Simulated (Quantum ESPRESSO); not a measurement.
# Which axis? Three views of Mg₃Cd

Mg₃Cd in the hexagonal space group P6₃/mmc, a = 6.284 Å and c = 4.933 Å. Cell and atoms were relaxed with PBEsol in Quantum ESPRESSO.

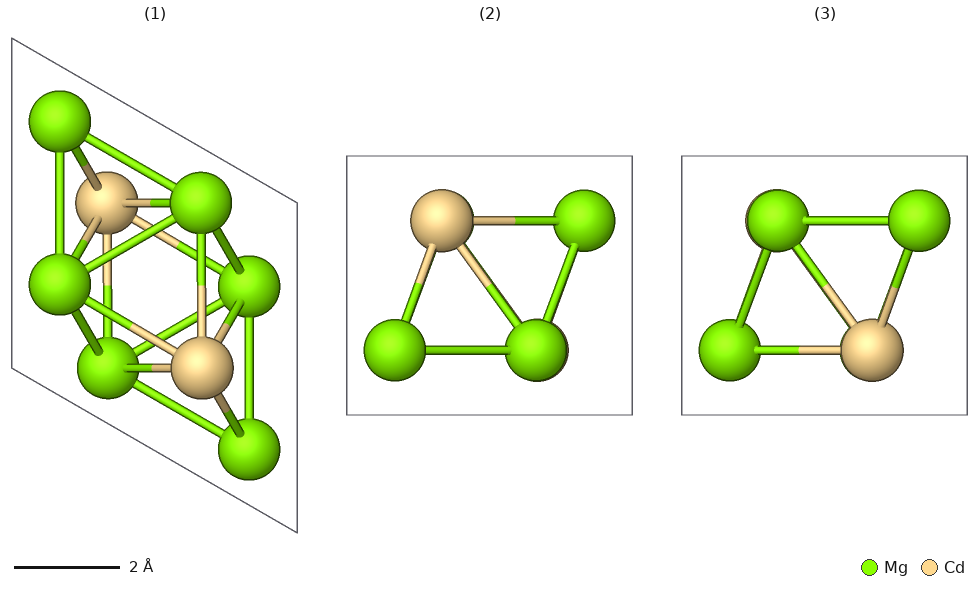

**Which panel looks down c?** Panel (1). Down c the outline of a hexagonal cell is a rhombus with angles of 60° and 120°, 6.28 Å on a side. The other two show rectangles of 5.44 by 4.93 Å, since a and b make an angle of 120° and so one of them is seen foreshortened.

Atoms that lie behind one another merge in such a view: the 8 balls drawn show at 4 places down a, 4 places down b and 8 places down c.

Run time: 2.9 min on 8 MPI ranks of Intel Xeon 6975P-C (Granite Rapids), shared host (Quantum ESPRESSO's pw.x, cell relaxation, PBEsol, Mg3Cd, 8 atoms, k-mesh 6×6×6, cutoff 612.3 eV).

[This study's Quantum ESPRESSO runs used version 7.5.]
